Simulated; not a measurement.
# Cu4S2: single-point calculation

System: Cu4S2.
Method: RKS r2SCANh-D4/def2-TZVP.

The geometry comes from this level: r2SCAN-D4/def2-SVP.

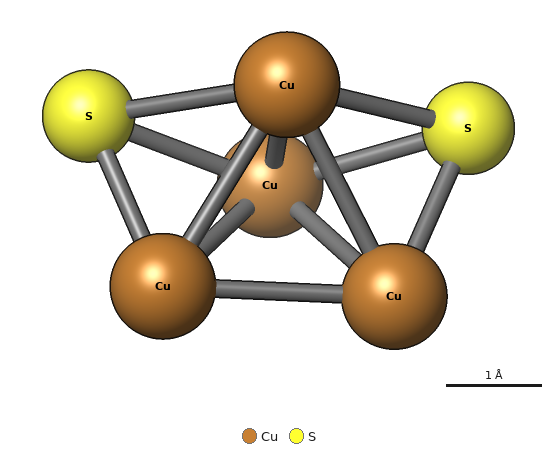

*The input geometry (ball-and-stick view, seen at a tilt). Sticks mark near contacts.*

Bond lengths as drawn: Cu–Cu 2.30 to 2.51 Å and Cu–S 2.15 to 2.32 Å.

**Input file**
```yaml
crystal:
  periodic: [false, false, false]
  atoms:
    - {symbol: Cu, position_ang: [-0.856282, 1.489468, -0.445986]}
    - {symbol: Cu, position_ang: [-0.861291, -0.952439, 0.045747]}
    - {symbol: Cu, position_ang: [0.911614, 0.271864, 0.863878]}
    - {symbol: Cu, position_ang: [0.742519, 0.050154, -1.611547]}
    - {symbol: S, position_ang: [-1.238458, 0.776743, 1.546944]}
    - {symbol: S, position_ang: [1.301898, -1.635781, -0.399036]}
basis:
  gaussian: {orbitals: def2-TZVP, initial_orbitals: start.molden}
hamiltonian: {xc: {name: r2SCANh}, dispersion: d4}
scf: {omitted_lower_state_checks: [starts]}
output: {orbitals: {seedname: orbitals}}
```

Command:
```bash
dft run in.yaml --threads 4 --pin off --events-out ev --progress --plain --max-ram 4787MiB
```

**What the program printed**
```
Functional definition: r2SCANh
  name "r2SCANh"
  cite "Bursch, Neugebauer, Ehlert & Grimme, J. Chem. Phys. 156, 134105 (2022) doi:10.1063/5.0086040"
  cite "Furness, Kaplan, Ning, Perdew & Sun, J. Phys. Chem. Lett. 11, 8208 (2020) doi:10.1021/acs.jpclett.0c02405"
  cite "Furness, Kaplan, Ning, Perdew & Sun, J. Phys. Chem. Lett. 11, 9248 (2020) doi:10.1021/acs.jpclett.0c03077"
  parent r2scan
  parameter a = 0.1
  parameter k0 = 0.174
  parameter k1 = 0.065
  parameter a1 = 4.9479
  exchange = (1 - a)*r2scan_x(k0 = k0, k1 = k1, a1 = a1) + a*exact_x
  correlation = r2scan_c
these checks for a lower state are left out or cut short: starts
2414 factors; their error is unknown
mean field evaluation 1: about -200235.0489 eV, gradient 9.5e0 eV
mean field evaluation 2: about -200235.1280 eV, gradient 2.1e-1 eV
mean field evaluation 4: about -200235.1392 eV, gradient 1.8e-3 eV
mean field -200235.13924390 eV, -7358.5056429610 hartree, gradient 2.3e-5 eV, S^2 0.000000; 0 other end points of the search recorded, 0 dependent functions left out
reference -200235.13925891 eV, -7358.5056435130 hartree; 74, 74 occupied and 180, 180 virtual orbitals, 2414 factors
Total energy: -200235.23741461 eV, -7358.5092506682 hartree
Checks for a lower state left out: starts
```

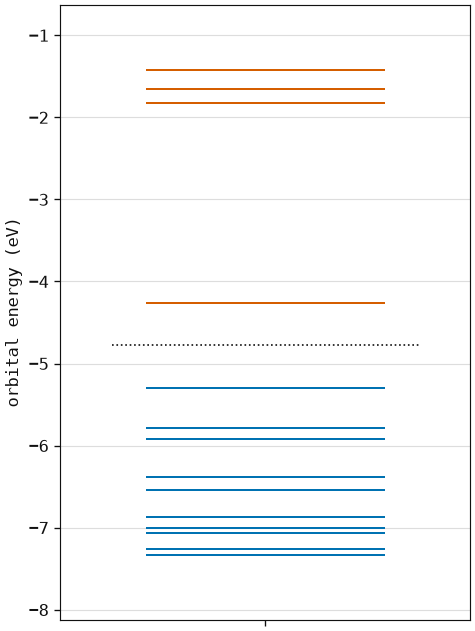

*Orbital energies near the frontier; the dotted line parts filled from empty levels, and levels within 0.02 eV of each other stand side by side.*

Highest filled −5.30 eV, lowest empty −4.26 eV, 1.04 eV apart.

**Key numbers**

| quantity | value |
| --- | --- |
| outcome | converged |
| total energy | −200235.2374 eV |
| mean-field energy | −200235.1393 eV |
| dispersion energy | −0.0982 eV |
| SCF solution under orbital rotations | stable |
| HOMO | −5.30 eV |
| LUMO | −4.26 eV |
| hardware | 4 threads of Arm Neoverse V2, 23 GiB of memory available, shared host |
| wall time | 25 s (CPU time 97 s) |
| peak memory | 1.4 GiB |
